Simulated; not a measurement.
# MgF+ (singlet): wB97X-V, wB97M-V over a scan of the distance F1–Mg2, cc-pVDZ

Aim: run MgF+ (singlet) with these functionals over a scan of the distance F1–Mg2, and hold them against the top wave-function level at the same points.

The runs use an electronic-structure code, Gaussian basis; cc-pVDZ, all electrons in the functionals.

Plan: wB97X-V, wB97M-V, at 1.384 Å; 1.537 Å; 1.700 Å; 1.896 Å; 2.111 Å; 2.330 Å; 2.787 Å; 3.118 Å; 3.745 Å; 4.595 Å; 5.635 Å.

41 further runs of the same task are left out: 22 for a known fault of the program, 15 that didn't finish, 4 set aside as unsound or not needed. Runs told in other sessions of the task aren't counted.

## Step 1: What is computed

The geometry derives from a PBE0/def2-TZVP stationary point (not a proven minimum). One bond is set to the value named and the two fragments are kept rigid.

2 atoms, charge 1, spin multiplicity 1.

Atoms are counted from 1 here; the program's logs count them from 0.

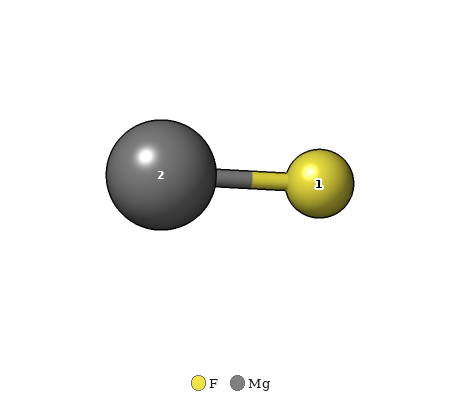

The geometry (fluorine yellow, magnesium grey); atoms are numbered from 1 in the order of the file.

No dispersion term is added; wB97X-V, wB97M-V hold VV10 nonlocal correlation.

The geometry shown and the zero of energy belong to the point 1.700 Å. The yardstick, RCCSDTQ, and other wave-function levels (R restricted, U unrestricted, valence and pair active spaces) come from earlier runs.

## Step 2: wB97X-V, 1.384 Å

The input, in.yaml:

```yaml
crystal:
  periodic: [false, false, false]
  atoms:
    - {symbol: F, position_ang: [0.000000, 0.000000, 0.000000]}
    - {symbol: Mg, position_ang: [0.000000, 0.000000, 1.384000]}
basis:
  gaussian: {orbitals: cc-pVDZ}
total_charge: 1
hamiltonian: {xc: {name: wB97X-V}}
```

Command:

```sh
dft run in.yaml --threads 1 --pin off --events-out ev --progress --plain --max-ram 2393MiB
```

Output:

```text
Functional definition: wB97X-V
  name "wB97X-V"
  cite "Mardirossian & Head-Gordon, Phys. Chem. Chem. Phys. 16, 9904 (2014) doi:10.1039/C3CP54374A"
  cite "Becke, J. Chem. Phys. 107, 8554 (1997) doi:10.1063/1.475007"
  cite "Vydrov & Van Voorhis, J. Chem. Phys. 133, 244103 (2010) doi:10.1063/1.3521275"
  parameter omega = 0.3/bohr
  parameter cx = 0.167
  parameter cx1 = 0.603
  parameter cx2 = 1.194
  parameter css0 = 0.556
  parameter css1 = -0.257
  parameter cos0 = 1.219
  parameter cos1 = -1.850
  parameter b = 6.0
  parameter c = 0.01
  exchange = spin_sum(e_x_unif_sr(omega)*poly(b97_u_x, 1 - cx, cx1, cx2)) + cx*exact_x_sr(omega) + exact_x_lr(omega)
  correlation = spin_sum(e_c_pw_same_spin*poly(b97_u_same, css0, css1))
      + integral(e_c_pw_opposite_spin*poly(b97_u_opposite, cos0, cos1)) + vv10(b, c)
296 factors; integrals over basis functions are off by at most 6.7e-4 eV
88 factors; integrals over basis functions are off by at most 1.1e-4 eV
mean field evaluation 1: about -8134.7186 eV, gradient 9.8e1 eV
mean field evaluation 2: about -8073.4523 eV, gradient 1.9e2 eV
mean field evaluation 4: about -8149.5867 eV, gradient 1.4e0 eV
mean field evaluation 8: about -8149.5968 eV, gradient 1.5e-2 eV
mean field -8149.59675643 eV, -299.4921568039 hartree, gradient 6.1e-5 eV, S^2 0.000000; 0 other end points of the search recorded, 0 dependent functions left out
reference -8149.59675383 eV, -299.4921567081 hartree; 10, 10 occupied and 22, 22 virtual orbitals, 296 factors
Total energy: -8149.59675383 eV, -299.4921567081 hartree
```

It took 1.3 s on 1 thread of AMD EPYC 7B13, shared host.

## Step 3: wB97X-V, 1.537 Å

The input, in.yaml:

```yaml
crystal:
  periodic: [false, false, false]
  atoms:
    - {symbol: F, position_ang: [0.000000, 0.000000, 0.000000]}
    - {symbol: Mg, position_ang: [0.000000, 0.000000, 1.537000]}
basis:
  gaussian: {orbitals: cc-pVDZ}
total_charge: 1
hamiltonian: {xc: {name: wB97X-V}}
```

Same command.

Output (excerpt; [...] marks lines left out):

```text
Functional definition: wB97X-V
  name "wB97X-V"
  cite "Mardirossian & Head-Gordon, Phys. Chem. Chem. Phys. 16, 9904 (2014) doi:10.1039/C3CP54374A"
  cite "Becke, J. Chem. Phys. 107, 8554 (1997) doi:10.1063/1.475007"
  cite "Vydrov & Van Voorhis, J. Chem. Phys. 133, 244103 (2010) doi:10.1063/1.3521275"
[...]
      + integral(e_c_pw_opposite_spin*poly(b97_u_opposite, cos0, cos1)) + vv10(b, c)
294 factors; integrals over basis functions are off by at most 8.1e-4 eV
88 factors; integrals over basis functions are off by at most 1.1e-4 eV
[...]
mean field -8151.76016069 eV, -299.5716604437 hartree, gradient 4.8e-6 eV, S^2 0.000000; 0 other end points of the search recorded, 0 dependent functions left out
reference -8151.76015797 eV, -299.5716603441 hartree; 10, 10 occupied and 22, 22 virtual orbitals, 294 factors
Total energy: -8151.76015797 eV, -299.5716603441 hartree
```

Wall time 1.4 s (1 thread of AMD EPYC 7B13, shared host).

## Step 4: wB97X-V, 1.700 Å

The input, in.yaml:

```yaml
crystal:
  periodic: [false, false, false]
  atoms:
    - {symbol: F, position_ang: [0.000000, 0.000000, 0.000000]}
    - {symbol: Mg, position_ang: [0.000000, 0.000000, 1.699800]}
basis:
  gaussian: {orbitals: cc-pVDZ}
total_charge: 1
hamiltonian: {xc: {name: wB97X-V}}
```

The command is unchanged.

Output (excerpt; [...] marks lines left out):

```text
Functional definition: wB97X-V
  name "wB97X-V"
  cite "Mardirossian & Head-Gordon, Phys. Chem. Chem. Phys. 16, 9904 (2014) doi:10.1039/C3CP54374A"
  cite "Becke, J. Chem. Phys. 107, 8554 (1997) doi:10.1063/1.475007"
  cite "Vydrov & Van Voorhis, J. Chem. Phys. 133, 244103 (2010) doi:10.1063/1.3521275"
[...]
      + integral(e_c_pw_opposite_spin*poly(b97_u_opposite, cos0, cos1)) + vv10(b, c)
293 factors; integrals over basis functions are off by at most 9.1e-4 eV
88 factors; integrals over basis functions are off by at most 1.0e-4 eV
[...]
mean field -8152.35620454 eV, -299.5935646514 hartree, gradient 4.6e-6 eV, S^2 0.000000; 0 other end points of the search recorded, 0 dependent functions left out
reference -8152.35620195 eV, -299.5935645562 hartree; 10, 10 occupied and 22, 22 virtual orbitals, 293 factors
Total energy: -8152.35620195 eV, -299.5935645562 hartree
```

Run time: 1.3 s. Hardware: 1 thread of AMD EPYC 7B13, shared host.

## Step 5: wB97X-V, 1.896 Å

The input, in.yaml:

```yaml
crystal:
  periodic: [false, false, false]
  atoms:
    - {symbol: F, position_ang: [0.000000, 0.000000, 0.000000]}
    - {symbol: Mg, position_ang: [0.000000, 0.000000, 1.896000]}
basis:
  gaussian: {orbitals: cc-pVDZ}
total_charge: 1
hamiltonian: {xc: {name: wB97X-V}}
```

The command is unchanged.

Output (excerpt; [...] marks lines left out):

```text
Functional definition: wB97X-V
  name "wB97X-V"
  cite "Mardirossian & Head-Gordon, Phys. Chem. Chem. Phys. 16, 9904 (2014) doi:10.1039/C3CP54374A"
  cite "Becke, J. Chem. Phys. 107, 8554 (1997) doi:10.1063/1.475007"
  cite "Vydrov & Van Voorhis, J. Chem. Phys. 133, 244103 (2010) doi:10.1063/1.3521275"
[...]
      + integral(e_c_pw_opposite_spin*poly(b97_u_opposite, cos0, cos1)) + vv10(b, c)
292 factors; integrals over basis functions are off by at most 9.2e-4 eV
88 factors; integrals over basis functions are off by at most 1.0e-4 eV
[...]
mean field -8152.05388587 eV, -299.5824546450 hartree, gradient 7.5e-6 eV, S^2 0.000000; 0 other end points of the search recorded, 0 dependent functions left out
reference -8152.05388342 eV, -299.5824545551 hartree; 10, 10 occupied and 22, 22 virtual orbitals, 292 factors
Total energy: -8152.05388342 eV, -299.5824545551 hartree
```

Run time: 1.7 s. Hardware: 1 thread of AMD EPYC 7B13, shared host.

From 1.700 Å: +7.0 kcal/mol.

## Step 6: wB97X-V, 2.111 Å

The input, in.yaml:

```yaml
crystal:
  periodic: [false, false, false]
  atoms:
    - {symbol: F, position_ang: [0.000000, 0.000000, 0.000000]}
    - {symbol: Mg, position_ang: [0.000000, 0.000000, 2.111000]}
basis:
  gaussian: {orbitals: cc-pVDZ}
total_charge: 1
hamiltonian: {xc: {name: wB97X-V}}
```

Same command.

Output (excerpt; [...] marks lines left out):

```text
Functional definition: wB97X-V
  name "wB97X-V"
  cite "Mardirossian & Head-Gordon, Phys. Chem. Chem. Phys. 16, 9904 (2014) doi:10.1039/C3CP54374A"
  cite "Becke, J. Chem. Phys. 107, 8554 (1997) doi:10.1063/1.475007"
  cite "Vydrov & Van Voorhis, J. Chem. Phys. 133, 244103 (2010) doi:10.1063/1.3521275"
[...]
      + integral(e_c_pw_opposite_spin*poly(b97_u_opposite, cos0, cos1)) + vv10(b, c)
291 factors; integrals over basis functions are off by at most 8.8e-4 eV
87 factors; integrals over basis functions are off by at most 7.0e-4 eV
[...]
mean field -8151.22331345 eV, -299.5519316716 hartree, gradient 3.4e-5 eV, S^2 0.000000; 0 other end points of the search recorded, 0 dependent functions left out
reference -8151.22331110 eV, -299.5519315852 hartree; 10, 10 occupied and 22, 22 virtual orbitals, 291 factors
Total energy: -8151.22331110 eV, -299.5519315852 hartree
```

Run time: 1.4 s. Hardware: 1 thread of AMD EPYC 7B13, shared host.

From 1.700 Å: +26.1 kcal/mol.

## Step 7: wB97X-V, 2.330 Å

The input, in.yaml:

```yaml
crystal:
  periodic: [false, false, false]
  atoms:
    - {symbol: F, position_ang: [0.000000, 0.000000, 0.000000]}
    - {symbol: Mg, position_ang: [0.000000, 0.000000, 2.330000]}
basis:
  gaussian: {orbitals: cc-pVDZ}
total_charge: 1
magnetization: {spin_polarized: true, initial_magnetization: 0}
hamiltonian: {xc: {name: wB97X-V}}
```

The command is unchanged.

Output (excerpt; [...] marks lines left out):

```text
Functional definition: wB97X-V
  name "wB97X-V"
  cite "Mardirossian & Head-Gordon, Phys. Chem. Chem. Phys. 16, 9904 (2014) doi:10.1039/C3CP54374A"
  cite "Becke, J. Chem. Phys. 107, 8554 (1997) doi:10.1063/1.475007"
  cite "Vydrov & Van Voorhis, J. Chem. Phys. 133, 244103 (2010) doi:10.1063/1.3521275"
[...]
      + integral(e_c_pw_opposite_spin*poly(b97_u_opposite, cos0, cos1)) + vv10(b, c)
291 factors; integrals over basis functions are off by at most 1.3e-3 eV
87 factors; integrals over basis functions are off by at most 6.2e-4 eV
[...]
mean field -8150.24275902 eV, -299.5158969609 hartree, gradient 2.4e-5 eV, S^2 0.000000; 2 other end points of the search recorded, 0 dependent functions left out
reference -8150.24275678 eV, -299.5158968785 hartree; 10, 10 occupied and 22, 22 virtual orbitals, 291 factors
Total energy: -8150.24275678 eV, -299.5158968785 hartree
```

It took 3.5 s on 1 thread of AMD EPYC 7B13, shared host.

From the report: ⟨S²⟩ of the determinant 0.000 (pure singlet: 0.00).

From 1.700 Å: +48.7 kcal/mol.

## Step 8: wB97X-V, 2.787 Å

in.yaml: that of step 7 with these lines changed.

```diff
@@ -4,3 +4,3 @@
     - {symbol: F, position_ang: [0.000000, 0.000000, 0.000000]}
-    - {symbol: Mg, position_ang: [0.000000, 0.000000, 2.330000]}
+    - {symbol: Mg, position_ang: [0.000000, 0.000000, 2.787000]}
 basis:
```

Launched as before.

Output (excerpt; [...] marks lines left out):

```text
Functional definition: wB97X-V
  name "wB97X-V"
  cite "Mardirossian & Head-Gordon, Phys. Chem. Chem. Phys. 16, 9904 (2014) doi:10.1039/C3CP54374A"
  cite "Becke, J. Chem. Phys. 107, 8554 (1997) doi:10.1063/1.475007"
  cite "Vydrov & Van Voorhis, J. Chem. Phys. 133, 244103 (2010) doi:10.1063/1.3521275"
[...]
      + integral(e_c_pw_opposite_spin*poly(b97_u_opposite, cos0, cos1)) + vv10(b, c)
291 factors; integrals over basis functions are off by at most 1.2e-3 eV
87 factors; integrals over basis functions are off by at most 7.1e-4 eV
[...]
mean field -8148.77819802 eV, -299.4620753370 hartree, gradient 3.3e-6 eV, S^2 0.651287; 4 other end points of the search recorded, 0 dependent functions left out
reference -8148.77819751 eV, -299.4620753183 hartree; 10, 10 occupied and 22, 22 virtual orbitals, 291 factors
Total energy: -8148.77819751 eV, -299.4620753183 hartree
```

Run time: 8.5 s. Hardware: 1 thread of AMD EPYC 7B13, shared host.

From the report: ⟨S²⟩ of the determinant 0.651 (pure singlet: 0.00). The determinant of wB97X-V (⟨S²⟩ 0.65) is far from a pure spin state, so its energy mixes those of several spin states; that is harmless only where they are near-degenerate.

From 1.700 Å: +82.5 kcal/mol.

## Step 9: wB97X-V, 3.118 Å

in.yaml: that of step 8 with these lines changed.

```diff
@@ -4,3 +4,3 @@
     - {symbol: F, position_ang: [0.000000, 0.000000, 0.000000]}
-    - {symbol: Mg, position_ang: [0.000000, 0.000000, 2.787000]}
+    - {symbol: Mg, position_ang: [0.000000, 0.000000, 3.118000]}
 basis:
```

Same command.

Output (excerpt; [...] marks lines left out):

```text
Functional definition: wB97X-V
  name "wB97X-V"
  cite "Mardirossian & Head-Gordon, Phys. Chem. Chem. Phys. 16, 9904 (2014) doi:10.1039/C3CP54374A"
  cite "Becke, J. Chem. Phys. 107, 8554 (1997) doi:10.1063/1.475007"
  cite "Vydrov & Van Voorhis, J. Chem. Phys. 133, 244103 (2010) doi:10.1063/1.3521275"
[...]
      + integral(e_c_pw_opposite_spin*poly(b97_u_opposite, cos0, cos1)) + vv10(b, c)
291 factors; integrals over basis functions are off by at most 1.2e-3 eV
87 factors; integrals over basis functions are off by at most 7.7e-4 eV
[...]
mean field -8148.44213894 eV, -299.4497253934 hartree, gradient 8.9e-6 eV, S^2 1.001046; 6 other end points of the search recorded, 0 dependent functions left out
reference -8148.44214103 eV, -299.4497254703 hartree; 10, 10 occupied and 22, 22 virtual orbitals, 291 factors
Total energy: -8148.44214103 eV, -299.4497254703 hartree
```

It took 17 s on 1 thread of AMD EPYC 7B13, shared host.

From the report: ⟨S²⟩ of the determinant 1.001 (pure singlet: 0.00). The determinant of wB97X-V (⟨S²⟩ 1.00) is far from a pure spin state, so its energy mixes those of several spin states; that is harmless only where they are near-degenerate.

From 1.700 Å: +90.3 kcal/mol.

## Step 10: wB97X-V, 3.745 Å

in.yaml: that of step 9 with these lines changed.

```diff
@@ -4,3 +4,3 @@
     - {symbol: F, position_ang: [0.000000, 0.000000, 0.000000]}
-    - {symbol: Mg, position_ang: [0.000000, 0.000000, 3.118000]}
+    - {symbol: Mg, position_ang: [0.000000, 0.000000, 3.745000]}
 basis:
```

The command is unchanged.

Output (excerpt; [...] marks lines left out):

```text
Functional definition: wB97X-V
  name "wB97X-V"
  cite "Mardirossian & Head-Gordon, Phys. Chem. Chem. Phys. 16, 9904 (2014) doi:10.1039/C3CP54374A"
  cite "Becke, J. Chem. Phys. 107, 8554 (1997) doi:10.1063/1.475007"
  cite "Vydrov & Van Voorhis, J. Chem. Phys. 133, 244103 (2010) doi:10.1063/1.3521275"
[...]
      + integral(e_c_pw_opposite_spin*poly(b97_u_opposite, cos0, cos1)) + vv10(b, c)
291 factors; integrals over basis functions are off by at most 6.2e-4 eV
87 factors; integrals over basis functions are off by at most 8.6e-4 eV
[...]
mean field -8148.35323347 eV, -299.4464581778 hartree, gradient 2.0e-6 eV, S^2 1.001051; 5 other end points of the search recorded, 0 dependent functions left out
reference -8148.35323715 eV, -299.4464583131 hartree; 10, 10 occupied and 22, 22 virtual orbitals, 291 factors
Total energy: -8148.35323715 eV, -299.4464583131 hartree
```

Run time: 10 s. Hardware: 1 thread of AMD EPYC 7B13, shared host.

From the report: ⟨S²⟩ of the determinant 1.001 (pure singlet: 0.00). The determinant of wB97X-V (⟨S²⟩ 1.00) is far from a pure spin state, so its energy mixes those of several spin states; that is harmless only where they are near-degenerate.

From 1.700 Å: +92.3 kcal/mol.

## Step 11: wB97X-V, 4.595 Å

in.yaml: that of step 10 with these lines changed.

```diff
@@ -4,3 +4,3 @@
     - {symbol: F, position_ang: [0.000000, 0.000000, 0.000000]}
-    - {symbol: Mg, position_ang: [0.000000, 0.000000, 3.745000]}
+    - {symbol: Mg, position_ang: [0.000000, 0.000000, 4.595000]}
 basis:
```

The command is unchanged.

Output (excerpt; [...] marks lines left out):

```text
Functional definition: wB97X-V
  name "wB97X-V"
  cite "Mardirossian & Head-Gordon, Phys. Chem. Chem. Phys. 16, 9904 (2014) doi:10.1039/C3CP54374A"
  cite "Becke, J. Chem. Phys. 107, 8554 (1997) doi:10.1063/1.475007"
  cite "Vydrov & Van Voorhis, J. Chem. Phys. 133, 244103 (2010) doi:10.1063/1.3521275"
[...]
      + integral(e_c_pw_opposite_spin*poly(b97_u_opposite, cos0, cos1)) + vv10(b, c)
291 factors; integrals over basis functions are off by at most 7.0e-4 eV
88 factors; integrals over basis functions are off by at most 1.1e-4 eV
[...]
mean field -8148.30331262 eV, -299.4446236205 hartree, gradient 9.3e-7 eV, S^2 1.000958; 5 other end points of the search recorded, 0 dependent functions left out
reference -8148.30331485 eV, -299.4446237025 hartree; 10, 10 occupied and 22, 22 virtual orbitals, 291 factors
Total energy: -8148.30331485 eV, -299.4446237025 hartree
```

Run time: 9.5 s. Hardware: 1 thread of AMD EPYC 7B13, shared host.

From the report: ⟨S²⟩ of the determinant 1.001 (pure singlet: 0.00). The determinant of wB97X-V (⟨S²⟩ 1.00) is far from a pure spin state, so its energy mixes those of several spin states; that is harmless only where they are near-degenerate.

From 1.700 Å: +93.5 kcal/mol.

## Step 12: wB97X-V, 5.635 Å

in.yaml: that of step 11 with these lines changed.

```diff
@@ -4,3 +4,3 @@
     - {symbol: F, position_ang: [0.000000, 0.000000, 0.000000]}
-    - {symbol: Mg, position_ang: [0.000000, 0.000000, 4.595000]}
+    - {symbol: Mg, position_ang: [0.000000, 0.000000, 5.635000]}
 basis:
```

Same command.

Output (excerpt; [...] marks lines left out):

```text
Functional definition: wB97X-V
  name "wB97X-V"
  cite "Mardirossian & Head-Gordon, Phys. Chem. Chem. Phys. 16, 9904 (2014) doi:10.1039/C3CP54374A"
  cite "Becke, J. Chem. Phys. 107, 8554 (1997) doi:10.1063/1.475007"
  cite "Vydrov & Van Voorhis, J. Chem. Phys. 133, 244103 (2010) doi:10.1063/1.3521275"
[...]
      + integral(e_c_pw_opposite_spin*poly(b97_u_opposite, cos0, cos1)) + vv10(b, c)
291 factors; integrals over basis functions are off by at most 2.5e-4 eV
88 factors; integrals over basis functions are off by at most 1.1e-4 eV
[...]
mean field -8148.27168463 eV, -299.4434613132 hartree, gradient 8.5e-7 eV, S^2 1.000903; 4 other end points of the search recorded, 0 dependent functions left out
reference -8148.27168840 eV, -299.4434614517 hartree; 10, 10 occupied and 22, 22 virtual orbitals, 291 factors
Total energy: -8148.27168840 eV, -299.4434614517 hartree
```

It took 9.5 s on 1 thread of AMD EPYC 7B13, shared host.

From the report: ⟨S²⟩ of the determinant 1.001 (pure singlet: 0.00). The determinant of wB97X-V (⟨S²⟩ 1.00) is far from a pure spin state, so its energy mixes those of several spin states; that is harmless only where they are near-degenerate.

From 1.700 Å: +94.2 kcal/mol.

## Step 13: wB97M-V, 1.384 Å

The input, in.yaml:

```yaml
crystal:
  periodic: [false, false, false]
  atoms:
    - {symbol: F, position_ang: [0.000000, 0.000000, 0.000000]}
    - {symbol: Mg, position_ang: [0.000000, 0.000000, 1.384000]}
basis:
  gaussian: {orbitals: cc-pVDZ}
total_charge: 1
hamiltonian: {xc: {name: wB97M-V}}
output: {forces: true, orbitals: {seedname: orbitals}}
```

The command is unchanged.

Output (excerpt; [...] marks lines left out):

```text
Functional definition: wB97M-V
  name "wB97M-V"
  cite "Mardirossian & Head-Gordon, J. Chem. Phys. 144, 214110 (2016) doi:10.1063/1.4952647"
  cite "Becke, J. Chem. Phys. 107, 8554 (1997) doi:10.1063/1.475007"
  cite "Vydrov & Van Voorhis, J. Chem. Phys. 133, 244103 (2010) doi:10.1063/1.3521275"
  # Of w^i u^j: cxij and so on, Table III.
[...]
  gx(w, u) = 1 - cx + cx01*u + cx10*w
  gss(w, u) = css00 + css04*u^4 + css10*w + css20*w^2 + css43*w^4*u^3
  gos(w, u) = cos00 + cos10*w + (cos20 + cos21*u)*w^2 + (cos60 + cos61*u)*w^6
[...]
      + integral(e_c_pw_mod_opposite_spin*gos(b97_w_opposite, b97_u_opposite)) + vv10(b, c)
296 factors; integrals over basis functions are off by at most 6.7e-4 eV
88 factors; integrals over basis functions are off by at most 1.1e-4 eV
[...]
mean field -8150.65916935 eV, -299.5311997585 hartree, gradient 1.7e-5 eV, S^2 0.000000; 0 other end points of the search recorded, 0 dependent functions left out
[...]
reference -8150.65923388 eV, -299.5312021298 hartree; 10, 10 occupied and 22, 22 virtual orbitals, 296 factors
Total energy: -8150.65923388 eV, -299.5312021298 hartree
Atom 0 at     0.000000     0.000000     0.000000 Å, force    -0.000000    -0.000000   -22.298516 eV/Å
Atom 1 at     0.000000     0.000000     1.384000 Å, force     0.000000     0.000000    22.298516 eV/Å
Dipole moment:    -0.000000     0.000000     1.629289 e Å
```

Wall time 1.5 s (1 thread of AMD EPYC 7B13, shared host).

## Step 14: wB97M-V, 1.537 Å

in.yaml: that of step 13 with these lines changed.

```diff
@@ -4,3 +4,3 @@
     - {symbol: F, position_ang: [0.000000, 0.000000, 0.000000]}
-    - {symbol: Mg, position_ang: [0.000000, 0.000000, 1.384000]}
+    - {symbol: Mg, position_ang: [0.000000, 0.000000, 1.537000]}
 basis:
```

The command is unchanged.

Output (excerpt; [...] marks lines left out):

```text
Functional definition: wB97M-V
  name "wB97M-V"
  cite "Mardirossian & Head-Gordon, J. Chem. Phys. 144, 214110 (2016) doi:10.1063/1.4952647"
  cite "Becke, J. Chem. Phys. 107, 8554 (1997) doi:10.1063/1.475007"
  cite "Vydrov & Van Voorhis, J. Chem. Phys. 133, 244103 (2010) doi:10.1063/1.3521275"
  # Of w^i u^j: cxij and so on, Table III.
[...]
  gx(w, u) = 1 - cx + cx01*u + cx10*w
  gss(w, u) = css00 + css04*u^4 + css10*w + css20*w^2 + css43*w^4*u^3
  gos(w, u) = cos00 + cos10*w + (cos20 + cos21*u)*w^2 + (cos60 + cos61*u)*w^6
[...]
      + integral(e_c_pw_mod_opposite_spin*gos(b97_w_opposite, b97_u_opposite)) + vv10(b, c)
294 factors; integrals over basis functions are off by at most 8.1e-4 eV
88 factors; integrals over basis functions are off by at most 1.1e-4 eV
[...]
mean field -8152.80751862 eV, -299.6101501380 hartree, gradient 5.5e-6 eV, S^2 0.000000; 0 other end points of the search recorded, 0 dependent functions left out
[...]
reference -8152.80758437 eV, -299.6101525541 hartree; 10, 10 occupied and 22, 22 virtual orbitals, 294 factors
Total energy: -8152.80758437 eV, -299.6101525541 hartree
Atom 0 at     0.000000     0.000000     0.000000 Å, force    -0.000000    -0.000000    -7.641084 eV/Å
Atom 1 at     0.000000     0.000000     1.537000 Å, force    -0.000000     0.000000     7.641084 eV/Å
Dipole moment:    -0.000000     0.000000     1.755400 e Å
```

Wall time 1.7 s (1 thread of AMD EPYC 7B13, shared host).

(Part 1 of 2 ends here.)
